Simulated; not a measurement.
## Single-point calculation, with input and output: SnH2BrO2F

System: SnH2BrO2F, multiplicity 3, SMILES [OH][Sn]([OH])([F])[Br].
Method: UKS revPBE-d4/x2c-TZVPPall.

The geometry comes from this level: PBE0-D4/def2-TZVP.

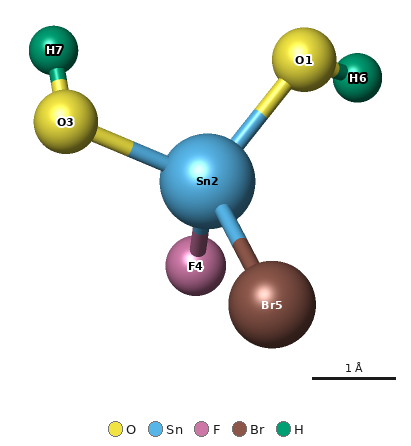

**Figure 1.** The input geometry (ball-and-stick view, seen at a tilt; atoms are numbered from 1 in the order of the input). Sticks mark near contacts.

Input file:
```yaml
crystal:
  periodic: [false, false, false]
  atoms:
    - {symbol: O, position_ang: [-1.106308, 0.306401, 1.162093]}
    - {symbol: Sn, position_ang: [0.077734, 0.115655, -0.358100]}
    - {symbol: O, position_ang: [1.766990, -0.563636, 0.279290]}
    - {symbol: F, position_ang: [-0.760107, -1.157361, -1.502874]}
    - {symbol: Br, position_ang: [0.443322, 2.125260, -1.666793]}
    - {symbol: H, position_ang: [-2.030210, 0.158862, 0.938316]}
    - {symbol: H, position_ang: [1.669780, -1.053282, 1.102269]}
basis:
  gaussian: {orbitals: x2c-TZVPPall, nuclear_model: gaussian}
magnetization: {spin_polarized: true, initial_magnetization: 2}
hamiltonian: {xc: {name: revPBE}, dispersion: d4}
accuracy: high
scf: {lower_state_search: full}
```

Machine: 4 threads of Arm Neoverse V2, 23 GiB of memory available, shared host.

Launch command:
```bash
dft run in.yaml --threads 4 --pin off --events-out ev --progress --plain --max-ram 10444MiB
```

Output:
```
Functional definition: revPBE
  name "revPBE"
  cite "Zhang & Yang, Phys. Rev. Lett. 80, 890 (1998) doi:10.1103/PhysRevLett.80.890"
  cite "Perdew, Burke & Ernzerhof, Phys. Rev. Lett. 77, 3865 (1996) doi:10.1103/PhysRevLett.77.3865"
  parameter kappa = 1.245
  parameter beta = 0.06672455060314922
  exchange = pbe_x(kappa = kappa, mu = beta*pi^2/3)
  correlation = pbe_c(beta = beta)
3831 factors; integrals over basis functions are off by at most 5.1e-8 eV
mean field evaluation 1: about -245810.6992 eV, gradient 7.4e1 eV
mean field evaluation 2: about -245810.6995 eV, gradient 7.4e1 eV
mean field evaluation 4: about -245819.9400 eV, gradient 5.0e1 eV
mean field evaluation 8: about -245826.9786 eV, gradient 2.1e1 eV
mean field evaluation 16: about -245830.2126 eV, gradient 1.4e0 eV
mean field evaluation 32: about -245826.6916 eV, gradient 2.4e1 eV
mean field evaluation 64: about -245830.0026 eV, gradient 4.3e0 eV
mean field evaluation 96: about -245830.1069 eV, gradient 2.4e0 eV
mean field evaluation 128: about -245780.0395 eV, gradient 6.2e1 eV
mean field evaluation 160: about -245826.8136 eV, gradient 2.4e1 eV
mean field evaluation 192: about -245823.6926 eV, gradient 3.0e1 eV
mean field evaluation 224: about -245816.8474 eV, gradient 4.9e1 eV
mean field -245830.23928608 eV, -9034.0946640426 hartree, gradient 3.0e-8 eV, S^2 2.002486; 16 other end points of the search recorded, 0 dependent functions left out
reference -245830.23929061 eV, -9034.0946642090 hartree; 57, 55 occupied and 172, 174 virtual orbitals, 3831 factors
Total energy: -245830.66346335 eV, -9034.1102522695 hartree
Relativity: scalar
```

Results in brief:

| quantity | value |
| --- | --- |
| outcome | converged |
| total energy | −245830.6635 eV |
| mean-field energy | −245830.2393 eV |
| dispersion energy | −0.4242 eV |
| ⟨S²⟩ | 2.002 |
| SCF solution under orbital rotations | stable |
| wall time | 71 s (CPU time 4.5 min) |
| peak memory | 1.4 GiB |
